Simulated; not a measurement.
## MgAu (Pm-3m): vibrational entropy S against temperature, fitted and tested on a withheld row

The database entry behind the starting cell differs from later determinations by our own check (0.1 to 0.3 % short, probably kX units), so it need not match the best structure at ambient conditions.

System: MgAu (Pm-3m), 1 Mg and 1 Au in the cell. Cell as run: a = 3.259, b = 3.259, c = 3.259 Å, angles 90.0, 90.0, 90.0°, 2 atoms. From the study “MgAu (Pm-3m): from the cell to its phonons”.

Method: DFT PBEsol, scalar-relativistic, plane waves, PAW. Settings shared by all rows: cutoff 420 eV, 12×12×12 k-mesh, 4×4×4 q-mesh, Methfessel-Paxton occupations, smearing width 0.15 eV. The phonon runs are without spin polarisation, although the cell has an odd electron count. Spin-orbit coupling is left out, which can matter for the heavy elements here. These are harmonic frequencies at zero temperature: anharmonic shifts, linewidths and thermal expansion are left out.

Harmonic thermodynamic functions per atom, from the density of states. Interpolated from a 4×4×4 q mesh.

The table, with one value held back:

| temperature (K) | vibrational entropy S (J/mol-atom/K) |
| --- | --- |
| 0 | 0.00 |
| 50 | 8.53 |
| 100 | 18.08 |
| 200 | 31.86 |
| 300 | 41.17 |
| 400 | 48.05 |
| 500 | 53.47 |
| 600 | 57.94 |
| 700 | ? |
| 800 | 65.04 |
| 900 | 67.96 |
| 1000 | 70.57 |

**Question.** What vibrational entropy S should the row at temperature = 700 K hold? Fit a suitable law to the other rows.

**Law.** At high temperature the harmonic entropy is S = 3R [ln(T/θ₀) + 1] + b/T², with kθ₀ the geometric mean of ħω, so S − 3R ln T is a straight line in 1/T² (3R = 24.943 J/(mol K), T in K). Only rows from 300 K up are used. In symbols, S − 3R ln T = c0 + c1 (10⁴/T²), with vibrational entropy S in J/mol-atom/K.

**Fit.** Least squares on 7 rows: the means are 0.0399084 for 10⁴/T² and -101.544 for S − 3R ln T; the sums about the means are Sxx = 0.00797109 and Sxy = 0.0498117. So c1 = Sxy/Sxx = 6.249 and c0 = -101.544 − c1 × 0.0399084 = -101.793.

| temperature (K) | 10⁴/T² | S − 3R ln T | computed | fit | computed − fit |
| --- | --- | --- | --- | --- | --- |
| 300 | 0.11111 | -101.1017 | 41.17 | 41.173 | -0.003 |
| 400 | 0.0625 | -101.3975 | 48.05 | 48.045 | 0.005 |
| 500 | 0.04 | -101.5435 | 53.47 | 53.470 | 0.000 |
| 600 | 0.027778 | -101.6212 | 57.94 | 57.942 | -0.002 |
| 800 | 0.015625 | -101.6969 | 65.04 | 65.042 | -0.002 |
| 900 | 0.012346 | -101.7149 | 67.96 | 67.959 | 0.001 |
| 1000 | 0.01 | -101.7329 | 70.57 | 70.572 | -0.002 |

The intercept is 3R (1 − ln θ₀), so θ₀ = exp(1 − c0/3R) = 161 K, or 112 cm⁻¹.

**Prediction.** At temperature = 700 K, 10⁴/T² = 0.020408, the fit gives S − 3R ln T = -101.6655, so the law predicts 61.741 J/mol-atom/K. The computed value is 61.74 J/mol-atom/K, within one unit of its last digit of the prediction. The row lies between fitted rows, so this is an interpolation.

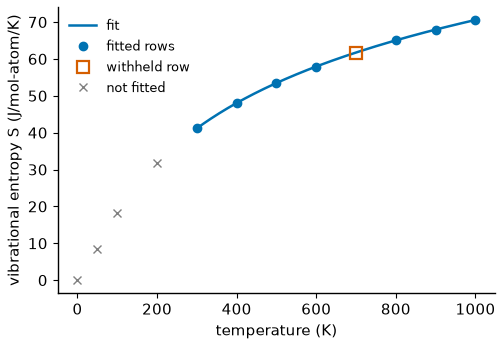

The rows, the fitted law and the withheld row.

The run (DFPT phonons, PBEsol, MgAu, 2 atoms, k-mesh 12×12×12, cutoff 420 eV, q-mesh 4×4×4) took 4.7 min on 4 threads of Arm Neoverse V1, shared host.

[Hosts, paths, dates, database ids (printed as entryN), source tags and the programs' standing remarks are cut or masked in the printed files.]
